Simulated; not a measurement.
# The complex V_B-V_O in GaBO3 (R-3c) at charge +1

Aim: the structure, spin and electronic states of V_B-V_O in GaBO3 (R-3c) with charge +1. The model is a cell of 80 host atoms with 1 B and 1 O taken out.

Calculated with an electronic-structure code; plane-wave PAW DFT, PBEsol; relaxation and single points of a defect supercell at fixed charge in a uniform background.

### Step 1. The starting structure

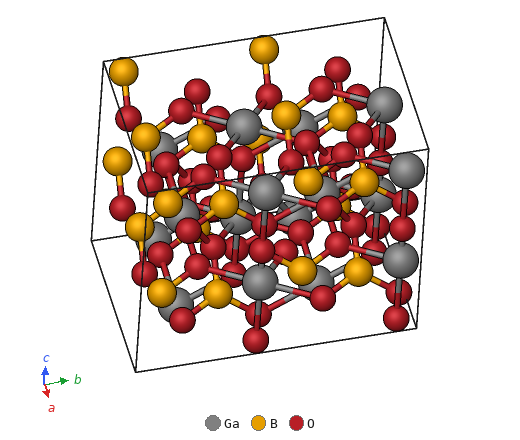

The cell as given, slightly off an axis (gallium grey, boron orange, oxygen red). Some periodic images of atoms are drawn too.

The cell holds 78 atoms: 16 Ga, 15 B and 47 O. Its edges and angles: a = 10.832 Å, b = 10.832 Å, c = 10.832 Å, α = 50.1°, β = 50.1°, γ = 50.1°. It derives from GaBO3 (space group R-3c). Nearest the centre at fractional (0.625, 0.550, 0.200): O25 at 1.83 Å, O75 at 1.83 Å, Ga41 at 2.39 Å, Ga70 at 2.39 Å, O28 at 2.72 Å, O66 at 2.72 Å, O48 at 2.77 Å, O68 at 2.77 Å. The cell carries charge +1.

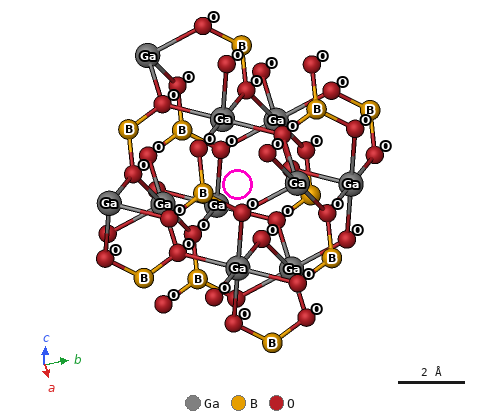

The atoms within 5 Å of the centre. A ring marks the centre wherever it is empty.

Coordinates:

```xyz
78
Lattice="4.5849 2.6471 9.4498 -4.5849 2.6471 9.4498 0.0000 -5.2942 9.4498" Properties=species:S:1:pos:R:3 pbc="T T T"
Ga    0.0000    0.0000    7.0874
Ga    0.0000    0.0000    0.0000
B     0.0000    0.0000    3.5437
B     0.0000    0.0000   10.6311
O     0.9120    1.3235    8.2686
O    -1.6022    0.1281    8.2686
O     0.6902   -1.4516    8.2686
O     1.6022   -0.1281    5.9062
O    -0.6902    1.4516    5.9062
O    -0.9120   -1.3235    5.9062
Ga    0.0000   -2.6471   11.8123
Ga    0.0000   -2.6471    4.7249
B     0.0000   -2.6471    8.2686
B     0.0000   -2.6471   15.3560
O     0.9120   -1.3235   12.9935
O    -1.6022   -2.5190   12.9935
O     0.6902   -4.0987   12.9935
O     1.6022   -2.7752   10.6311
O    -0.6902   -1.1955   10.6311
O    -0.9120   -3.9706   10.6311
Ga   -2.2925    1.3235   11.8123
Ga   -2.2925    1.3235    4.7249
B    -2.2925    1.3235    8.2686
B    -2.2925    1.3235   15.3560
O    -1.3804    2.6471   12.9935
O    -3.8947    1.4516   12.9935
O    -1.6022   -0.1281   12.9935
O    -0.6902    1.1955   10.6311
O    -2.9827    2.7752   10.6311
O    -3.2045    0.0000   10.6311
Ga   -2.2925   -1.3235   16.5372
Ga   -2.2925   -1.3235    9.4498
B    -2.2925   -1.3235   12.9935
B    -2.2925   -1.3235   20.0809
O    -1.3804    0.0000   17.7185
O    -3.8947   -1.1955   17.7185
O    -1.6022   -2.7752   17.7185
O    -0.6902   -1.4516   15.3560
O    -2.9827    0.1281   15.3560
O    -3.2045   -2.6471   15.3560
Ga    2.2925    1.3235   11.8123
Ga    2.2925    1.3235    4.7249
B     2.2925    1.3235    8.2686
B     2.2925    1.3235   15.3560
O     3.2045    2.6471   12.9935
O     2.9827   -0.1281   12.9935
O     3.8947    1.1955   10.6311
O     1.6022    2.7752   10.6311
O     1.3804    0.0000   10.6311
Ga    2.2925   -1.3235   16.5372
Ga    2.2925   -1.3235    9.4498
B     2.2925   -1.3235   12.9935
B     2.2925   -1.3235   20.0809
O     3.2045    0.0000   17.7185
O     0.6902   -1.1955   17.7185
O     2.9827   -2.7752   17.7185
O     3.8947   -1.4516   15.3560
O     1.6022    0.1281   15.3560
O     1.3804   -2.6471   15.3560
Ga    0.0000    2.6471   16.5372
Ga    0.0000    2.6471    9.4498
B     0.0000    2.6471   20.0809
O     0.9120    3.9706   17.7185
O    -1.6022    2.7752   17.7185
O     0.6902    1.1955   17.7185
O     1.6022    2.5190   15.3560
O    -0.6902    4.0987   15.3560
O    -0.9120    1.3235   15.3560
Ga    0.0000    0.0000   21.2622
Ga    0.0000    0.0000   14.1748
B     0.0000    0.0000   17.7185
B     0.0000    0.0000   24.8058
O     0.9120    1.3235   22.4434
O    -1.6022    0.1281   22.4434
O     0.6902   -1.4516   22.4434
O     1.6022   -0.1281   20.0809
O    -0.6902    1.4516   20.0809
O    -0.9120   -1.3235   20.0809
```

Screening for the image-charge correction: ε∞ = (3.90, 3.90, 3.48), ε0 = (10.39, 10.39, 11.08), computed on the host (DFPT, PBEsol).

The cell's shortest repeat is 9.2 Å.

### Step 2. Relaxation, PBEsol

Random displacements of about 0.05 Å break the site symmetry at the start, so that the relaxation can reach a distorted minimum if there is one. Forces are taken at one point at (¼, ¼, ¼). The cell holds 1 electron fewer than the neutral one, with a uniform background that keeps it neutral on the whole.

The input, qp1.relax/input.yaml:

```yaml
crystal:
  lattice:
    - [2.29245231, 1.32354796, 4.72492267]
    - [-2.29245231, 1.32354796, 4.72492267]
    - [0.0, -2.64709591, 4.72492267]
  atoms:
    - { symbol: Ga, position: [0.5, 0.5, 0.5] }
    - { symbol: Ga, position: [0.0, 0.0, 0.0] }
    - { symbol: B, position: [0.25, 0.25, 0.25] }
    - { symbol: B, position: [0.75, 0.75, 0.75] }
    - { symbol: O, position: [0.94892307, 0.55107693, 0.25] }
    - { symbol: O, position: [0.25, 0.94892307, 0.55107693] }
    - { symbol: O, position: [0.55107693, 0.25, 0.94892307] }
    - { symbol: O, position: [0.75, 0.05107693, 0.44892307] }
    - { symbol: O, position: [0.44892307, 0.75, 0.05107693] }
    - { symbol: O, position: [0.05107693, 0.44892307, 0.75] }
  supercell: [2, 2, 2]
  defects: [{ vacancy: 62 }, { vacancy: 45 }]
total_charge: 1
basis:
  ecutwfc: 420
  xc_grid: 2
hamiltonian:
  xc: pbesol
kpoints:
  mp_grid: { grid: [1, 1, 1], shift: [0.25, 0.25, 0.25] }
scf:
  occupations: { method: fixed }
  max_iter: 60
output:
  forces: true
  charged_corrections:
    epsilon: [3.9, 3.9, 3.48]
    static_epsilon: [10.39, 10.39, 11.08]
    defect_position: [0.625, 0.549731, 0.200269]
relax:
  f_tol: 0.02
  max_steps: 80
  random_displacement: { amplitude: 0.05, seed: 6870 }
checkpoint:
  write: "../qp1.relax.run"
  compress: false
  write_wavefunctions: true
  write_every: 100000
```

Launch:

```sh
dft run input.yaml --threads 4 --pin off --max-ram 14131MiB --backend cpu --events-out ev --progress --plain --runs-dir out
```

Numbers of over 12 decimals in the logs are rounded to 6 here.

The log of the run:

```text
[... repeated set-up lines and file paths are left out, and long positions are rounded to six places ...]
Engine: dft, aarch64-unknown-linux-gnu
Pseudopotentials: kind: paw
Pseudopotential: Ga, paw, valence charge 13, recommended cutoff 420 eV (normal), Ga.paw
Pseudopotential: B, paw, valence charge 3, recommended cutoff 420 eV (normal), B.paw
Pseudopotential: O, paw, valence charge 6, recommended cutoff 420 eV (normal), O.paw
Functional definition: PBEsol
  exchange = pbesol_x
  correlation = pbesol_c
Crystal: 78 atoms, lattice volume = 688.139 Å³
Basis set: ecut = 420 eV, 13447 PW (Γ), exchange–correlation on 150×150×150 points (8 copies of the dense FFT grid, shifted against one another)
Bands: 345, of which v1, the nominal top of the filled ones, is band 267 counted from 1 (266 counted from 0)
Symmetry: 1 space group operations
k-points: 1
Non-local potential: Ga, projectors of the file, l = 0: 2, l = 1: 2, l = 2: 3, l = 3: 1
Non-local potential: B, projectors of the file, l = 0: 2, l = 1: 2, l = 2: 1
Non-local potential: O, projectors of the file, l = 0: 2, l = 1: 2, l = 2: 1
PAW form: soft (Blöchl's): semilocal exchange-correlation on the pseudo side does not see the compensation charge
PAW frozen core: Ga, regenerated for the run's functional, and the local potential with it (the file was generated under x = pbe(κ = 0.804, μ = 0.219515), c = pbe(β = 0.066725))
PAW frozen core: B, regenerated for the run's functional, and the local potential with it (the file was generated under x = pbe(κ = 0.804, μ = 0.219515), c = pbe(β = 0.066725))
PAW frozen core: O, regenerated for the run's functional, and the local potential with it (the file was generated under x = pbe(κ = 0.804, μ = 0.219515), c = pbe(β = 0.066725))
PAW one-centre angular grid: Ga, 590 points (default); XC on 64 Gauss nodes
PAW one-centre angular grid: B, 110 points (default); XC on 64 Gauss nodes
PAW one-centre angular grid: O, 110 points (default); XC on 64 Gauss nodes
Initial density: superposition of atomic densities (neutral atoms scaled as one to the charged cell's electrons: chi_scale 0, normalization atom), corrected by the library's trained network
Initial wavefunctions: pseudopotential atomic-orbital guess
Functional: x = pbesol(κ = 0.804, μ = 0.123457), c = pbesol(β = 0.046)
SCF iter   1: F=—  HF=-88592.136238 eV  |F-HF|=—  |Δ(HF+E_count)|=         —  Δρ=2.56e-2  dr2=5.83e0  ethr=1.77e-3  ⟨swp⟩=5.0  Hψ=1069  notcnv=0  defer=76
preconditioner: auto → Resta (q_TF=auto, 2.615 Å⁻¹)  ε∞=4.3  [insulator: Δε(μ)=0.543 eV  Ē_g=17.999 eV  n_scr=210 (ndim 8)  ℏωp=32.7 eV  f_vac=0.009  ε∞_Penn≈4.3]
SCF iter   2: F=—  HF=-88591.060838 eV  |F-HF|=—  |Δ(HF+E_count)|=    1.08e0  Δρ=2.76e-2  dr2=4.64e0  ethr=1.09e-3  ⟨swp⟩=3.0  Hψ=581  notcnv=0  defer=76
SCF iter   3: F=—  HF=-88591.140704 eV  |F-HF|=—  |Δ(HF+E_count)|=   7.99e-2  Δρ=1.80e-2  dr2=2.57e0  ethr=8.69e-4  ⟨swp⟩=3.0  Hψ=581  notcnv=0  defer=76
SCF iter   4: F=—  HF=-88590.964284 eV  |F-HF|=—  |Δ(HF+E_count)|=   1.76e-1  Δρ=1.45e-2  dr2=1.47e0  ethr=4.81e-4  ⟨swp⟩=2.0  Hψ=359  notcnv=0  defer=74
SCF iter   5: F=—  HF=-88590.814868 eV  |F-HF|=—  |Δ(HF+E_count)|=   1.49e-1  Δρ=8.56e-3  dr2=5.63e-1  ethr=2.76e-4  ⟨swp⟩=2.0  Hψ=495  notcnv=0  defer=75
SCF iter   6: F=—  HF=-88590.758534 eV  |F-HF|=—  |Δ(HF+E_count)|=   5.63e-2  Δρ=1.59e-2  dr2=1.21e0  ethr=1.05e-4  ⟨swp⟩=2.0  Hψ=360  notcnv=0  defer=76
SCF iter   7: F=—  HF=-88590.733178 eV  |F-HF|=—  |Δ(HF+E_count)|=   2.54e-2  Δρ=4.14e-3  dr2=9.13e-2  ethr=1.05e-4  ⟨swp⟩=2.0  Hψ=273  notcnv=0  defer=76
SCF iter   8: F=—  HF=-88590.730935 eV  |F-HF|=—  |Δ(HF+E_count)|=   2.24e-3  Δρ=4.41e-3  dr2=8.26e-2  ethr=1.71e-5  ⟨swp⟩=2.0  Hψ=275  notcnv=0  defer=76
SCF iter   9: F=—  HF=-88590.732982 eV  |F-HF|=—  |Δ(HF+E_count)|=   2.05e-3  Δρ=6.52e-3  dr2=1.77e-1  ethr=1.55e-5  ⟨swp⟩=2.0  Hψ=276  notcnv=0  defer=76
SCF iter  10: F=—  HF=-88590.728289 eV  |F-HF|=—  |Δ(HF+E_count)|=   4.69e-3  Δρ=3.27e-3  dr2=4.15e-2  ethr=1.55e-5  ⟨swp⟩=2.0  Hψ=273  notcnv=0  defer=73
SCF iter  11: F=—  HF=-88590.726843 eV  |F-HF|=—  |Δ(HF+E_count)|=   1.45e-3  Δρ=1.48e-3  dr2=1.04e-2  ethr=7.77e-6  ⟨swp⟩=2.0  Hψ=274  notcnv=0  defer=73
SCF iter  12: F=—  HF=-88590.726503 eV  |F-HF|=—  |Δ(HF+E_count)|=   3.39e-4  Δρ=4.98e-4  dr2=1.47e-3  ethr=1.95e-6  ⟨swp⟩=2.0  Hψ=275  notcnv=0  defer=73
SCF iter  13: F=—  HF=-88590.727543 eV  |F-HF|=—  |Δ(HF+E_count)|=   1.04e-3  Δρ=1.80e-4  dr2=1.01e-4  ethr=2.75e-7  ⟨swp⟩=2.0  Hψ=274  notcnv=0  defer=73
SCF iter  14: F=—  HF=-88590.727540 eV  |F-HF|=—  |Δ(HF+E_count)|=   2.89e-6  Δρ=9.75e-5  dr2=6.29e-5  ethr=1.90e-8  ⟨swp⟩=2.0  Hψ=494  notcnv=0  defer=73
SCF iter  15: F=—  HF=-88590.727540 eV  |F-HF|=—  |Δ(HF+E_count)|=   3.47e-7  Δρ=6.41e-5  dr2=1.57e-5  ethr=1.18e-8  ⟨swp⟩=2.0  Hψ=274  notcnv=0  defer=73
SCF iter  16: F=—  HF=-88590.727544 eV  |F-HF|=—  |Δ(HF+E_count)|=   3.32e-6  Δρ=1.11e-4  dr2=7.01e-5  ethr=1.87e-9  ⟨swp⟩=3.0  Hψ=838  notcnv=0  recentre
SCF iter  17: F=-88590.727541 eV  HF=-88590.727542 eV  |F-HF|=1.41e-6  |Δ(HF+E_count)|=   1.27e-6  Δρ=2.73e-5  dr2=2.95e-6  ethr=1.87e-9  ⟨swp⟩=2.0  Hψ=849  notcnv=0
SCF 1 converged in 17 iterations: F = -88590.727541 eV  dr2 = 2.95e-6
  greatest PAW one-centre occupation: 0.998 electrons in one spin orbital (limit 2), on the Ga atom at site 10 (counted from 0), in its partial waves of l = 2
relax step   1: F+E_penalty+E_count = -88590.72754105 eV  Δ(F+E_penalty+E_count) = +0.000e0 eV  max|allowed force component| = 4.374e0 eV/Å  Δτ_max = 0.0000 Å  (17 SCF iters, dr2 threshold 1.00e-5 eV, accepted)
[... the SCF cycles and remarks between the steps are left out from here to the last step ...]
relax step   2: F+E_penalty+E_count = -88592.95667980 eV  Δ(F+E_penalty+E_count) = -2.229e0 eV  max|allowed force component| = 2.375e0 eV/Å  Δτ_max = 0.1353 Å  (12 SCF iters, dr2 threshold 1.00e-4 eV, accepted)
relax step   3: F+E_penalty+E_count = -88593.81395493 eV  Δ(F+E_penalty+E_count) = -8.573e-1 eV  max|allowed force component| = 8.833e-1 eV/Å  Δτ_max = 0.1256 Å  (8 SCF iters, dr2 threshold 1.00e-4 eV, accepted)
relax step   4: F+E_penalty+E_count = -88594.06266696 eV  Δ(F+E_penalty+E_count) = -2.487e-1 eV  max|allowed force component| = 1.355e0 eV/Å  Δτ_max = 0.0887 Å  (7 SCF iters, dr2 threshold 1.00e-4 eV, accepted)
relax step   5: F+E_penalty+E_count = -88594.75223453 eV  Δ(F+E_penalty+E_count) = -6.896e-1 eV  max|allowed force component| = 1.335e0 eV/Å  Δτ_max = 0.1952 Å  (6 SCF iters, dr2 threshold 1.00e-4 eV, accepted)
relax step   6: F+E_penalty+E_count = -88593.97844815 eV  Δ(F+E_penalty+E_count) = +7.738e-1 eV  max|allowed force component| = 7.971e0 eV/Å  Δτ_max = 0.1948 Å  (6 SCF iters, dr2 threshold 1.00e-4 eV, rejected (line search))
relax step   7: F+E_penalty+E_count = -88594.91214751 eV  Δ(F+E_penalty+E_count) = -1.599e-1 eV  max|allowed force component| = 3.807e-1 eV/Å  Δτ_max = 0.0974 Å  (10 SCF iters, accepted)
relax step   8: F+E_penalty+E_count = -88594.86188445 eV  Δ(F+E_penalty+E_count) = +5.026e-2 eV  max|allowed force component| = 3.393e-1 eV/Å  Δτ_max = 0.1000 Å  (7 SCF iters, dr2 threshold 1.18e-5 eV, rejected (line search))
relax step   9: F+E_penalty+E_count = -88594.92339710 eV  Δ(F+E_penalty+E_count) = -1.125e-2 eV  max|allowed force component| = 1.914e-1 eV/Å  Δτ_max = 0.0466 Å  (9 SCF iters, accepted)
relax step  10: F+E_penalty+E_count = -88594.93148745 eV  Δ(F+E_penalty+E_count) = -8.090e-3 eV  max|allowed force component| = 2.528e-2 eV/Å  Δτ_max = 0.0209 Å  (6 SCF iters, dr2 threshold 2.98e-6 eV, accepted)
relax step  11: F+E_penalty+E_count = -88594.93211551 eV  Δ(F+E_penalty+E_count) = -6.281e-4 eV  max|allowed force component| = 5.220e-2 eV/Å  Δτ_max = 0.0750 Å  (9 SCF iters, accepted)
relax step  12: F+E_penalty+E_count = -88594.93362850 eV  Δ(F+E_penalty+E_count) = -1.513e-3 eV  max|allowed force component| = 2.842e-2 eV/Å  Δτ_max = 0.0651 Å  (9 SCF iters, accepted)
SCF iter   1: F=—  HF=-88594.935539 eV  |F-HF|=—  |Δ(HF+E_count)|=         —  Δρ=2.62e-3  dr2=1.14e-2  ethr=2.07e-5  ⟨swp⟩=5.0  Hψ=701  notcnv=0  defer=76
SCF iter   2: F=—  HF=-88594.933228 eV  |F-HF|=—  |Δ(HF+E_count)|=   2.31e-3  Δρ=1.25e-3  dr2=2.38e-3  ethr=2.13e-6  ⟨swp⟩=3.0  Hψ=625  notcnv=0  defer=76
SCF iter   3: F=—  HF=-88594.933012 eV  |F-HF|=—  |Δ(HF+E_count)|=   2.16e-4  Δρ=4.75e-4  dr2=5.69e-4  ethr=4.47e-7  ⟨swp⟩=2.0  Hψ=540  notcnv=0  defer=74
SCF iter   4: F=—  HF=-88594.932982 eV  |F-HF|=—  |Δ(HF+E_count)|=   2.95e-5  Δρ=8.03e-5  dr2=1.79e-5  ethr=1.07e-7  ⟨swp⟩=2.0  Hψ=541  notcnv=0  defer=73
SCF iter   5: F=—  HF=-88594.934049 eV  |F-HF|=—  |Δ(HF+E_count)|=   1.07e-3  Δρ=1.84e-5  dr2=1.82e-6  ethr=3.35e-9  ⟨swp⟩=2.0  Hψ=539  notcnv=0  defer=73
SCF iter   6: F=—  HF=-88594.934049 eV  |F-HF|=—  |Δ(HF+E_count)|=   5.91e-8  Δρ=8.39e-6  dr2=3.99e-7  ethr=3.42e-10  ⟨swp⟩=2.0  Hψ=539  notcnv=0  defer=73
SCF iter   7: F=-88594.934049 eV  HF=-88594.934049 eV  |F-HF|=1.84e-8  |Δ(HF+E_count)|=   3.45e-8  Δρ=2.82e-6  dr2=5.29e-8  ethr=1.87e-11  ⟨swp⟩=4.0  Hψ=1104  notcnv=0
SCF 13 converged in 7 iterations: F = -88594.934049 eV  dr2 = 5.29e-8
relax step  13: F+E_penalty+E_count = -88594.93404897 eV  Δ(F+E_penalty+E_count) = -4.205e-4 eV  max|allowed force component| = 3.682e-3 eV/Å  Δτ_max = 0.0198 Å  (7 SCF iters, accepted)
NSCF: frozen V_eff on 1 k-points
the band table was solved once a step of the walk had ended and its energy, with any forces and stress, was formed, with the checks that follow a solve (1429 applications of the Hamiltonian). They found nothing against the state; [...]
SCF converged after 7 iterations
Free energy (F): -88594.934049 eV
Harris-Foulkes:  -88594.934049 eV  (|F-HF|=1.84e-8)
Internal energy: -88594.934049 eV  (E = F + TS)
E sigma→0 (E₀):  -88594.934049 eV
Fermi energy:    8.375126 eV
--- Per-component energies (eV) ---
  E_band       = -718.346386
  E_kinetic    = 10852.135129
  E_local      = -44993.903566  (includes V_loc(G=0)·N_el)
  E_nonlocal   = 9424.714254
  E_hartree    = 19232.382569
  E_xc         = -4942.842138
  E_vxc        = -5829.497306  (∫ρ·V_xc dr)
  E_paw        = -39691.623716  (= ΣΔE_a)
  E_vpaw       = -8636.679248  (= ΣTr[D̂ρ^β])
  E_aug_tail   = 0.116009  (compensation charges beyond the density's cutoff)
  E_ewald      = -38491.599432
  E_core_change = 15.686841  (= ΣΔE_core)
  E_smearing   = -0.000000  (= −TS)
  E_closure    = 0.000000  (closes the sum)
  E_deformation_potential = 16.736983  (in the stress; not in F)
  Σ components = -88594.934049   (vs F -88594.934049, Δ=0.00e0)
--- Forces (eV/Å), atoms counted from 1 ---
  atom   1  Ga     0.00024467     0.00052609     0.00068321
  atom   2  Ga    -0.00126483    -0.00033634     0.00102496
  [... 22 atoms left out ...]
  atom  25  O     -0.00356144    -0.00162162    -0.00094237
  [... 1 atom left out ...]
  atom  27  O      0.00018010    -0.00040436    -0.00006879
  atom  28  O     -0.00060105     0.00025913     0.00043782
  [... 12 atoms left out ...]
  atom  41  Ga    -0.00000232     0.00085726    -0.00141566
  [... 3 atoms left out ...]
  atom  45  O      0.00002729    -0.00032341     0.00022847
  [... 2 atoms left out ...]
  atom  48  O     -0.00090449     0.00052540    -0.00116524
  [... 17 atoms left out ...]
  atom  66  O      0.00042307     0.00101603     0.00073845
  [... 1 atom left out ...]
  atom  68  O     -0.00034463    -0.00050439     0.00024771
  [... 1 atom left out ...]
  atom  70  Ga    -0.00111857    -0.00167456     0.00062674
  [... 4 atoms left out ...]
  atom  75  O      0.00181027     0.00275204     0.00214998
  [... 3 atoms left out ...]
  max |Σ_I F_I| component: 2.87e-5 eV/Å
--- Charged-cell corrections in eV (Makov–Payne, q = +1.000 e, ε = [10.390, 10.390, 11.080]) ---
  F (periodic)     = -88594.934049  (uncorrected; the corrections below are reported, never added to it)
  E_corr1          = +0.220341  (monopole, q²α_M/2ε̄L, of the cell on which ε is isotropic)
  F Makov-Payne    = -88594.713708  (F + E_corr1; no measured alignment; for a localised charge, not one spread in a band: unchecked)
  no potential alignment in this run, which stands beside a crystal: run the host's input off dft write-host-input, and read the two finished runs by dft place-levels (neither reads a slab, a wire or a sheet, whose cell leaves a vacuum)
--- Band table (eV) ---
  k-point 0: bands = ["-12.5933", "-12.2894", "-12.1177", "-11.8228", [... 337 left out ...] "19.8703", "19.9650", "20.0401", "20.0786"]
--- Relaxed structure (13 steps of the walk, 11 accepted, 0 SCFs on fresh bases) ---
  F+E_penalty+E_count = -88594.93404897 eV   max|allowed force component| = 3.682e-3 eV/Å
  atoms:
    - { symbol: Ga, position: [0.250460, 0.245712, 0.255562] }
    - { symbol: Ga, position: [0.001550, -0.004673, -0.001289] }
    [... 22 atoms left out ...]
    - { symbol: O, position: [0.517735, 0.767440, 0.091569] }
    [... 1 atom left out ...]
    - { symbol: O, position: [0.275620, 0.627909, 0.474418] }
    - { symbol: O, position: [0.387563, 0.522415, 0.225095] }
    [... 12 atoms left out ...]
    - { symbol: Ga, position: [0.764835, 0.226024, 0.240402] }
    [... 3 atoms left out ...]
    - { symbol: O, position: [0.973014, 0.276986, 0.121848] }
    [... 2 atoms left out ...]
    - { symbol: O, position: [0.727018, 0.372940, 0.027354] }
    [... 17 atoms left out ...]
    - { symbol: O, position: [0.864212, 0.523338, 0.225455] }
    [... 1 atom left out ...]
    - { symbol: O, position: [0.523480, 0.721431, 0.374015] }
    [... 1 atom left out ...]
    - { symbol: Ga, position: [0.484149, 0.509020, 0.524227] }
    [... 4 atoms left out ...]
    - { symbol: O, position: [0.695259, 0.659054, 1.003044] }
    [... 3 atoms left out ...]
```

Run time: 3.3 min. Hardware: 4 threads of Arm Neoverse V1, shared host; peak memory 1.7 GiB; 12 min of CPU time.

[end of part 1 of 2]

[Logs are printed without paths, hosts, clocks, repeated set-up lines and the standing remarks that a program may print on its own settings, such as how far it seeks lower states.]

[Hosts, paths, dates, database ids (printed as entryN), source tags and the programs' standing remarks are cut or masked in the printed files.]

[A defect's name tells the site on which it was built; relaxed atoms can leave that site.]

[For some hosts the program warned that the k-mesh of the response run may be too coarse for force constants and the static dielectric constant; such warnings are not shown here.]
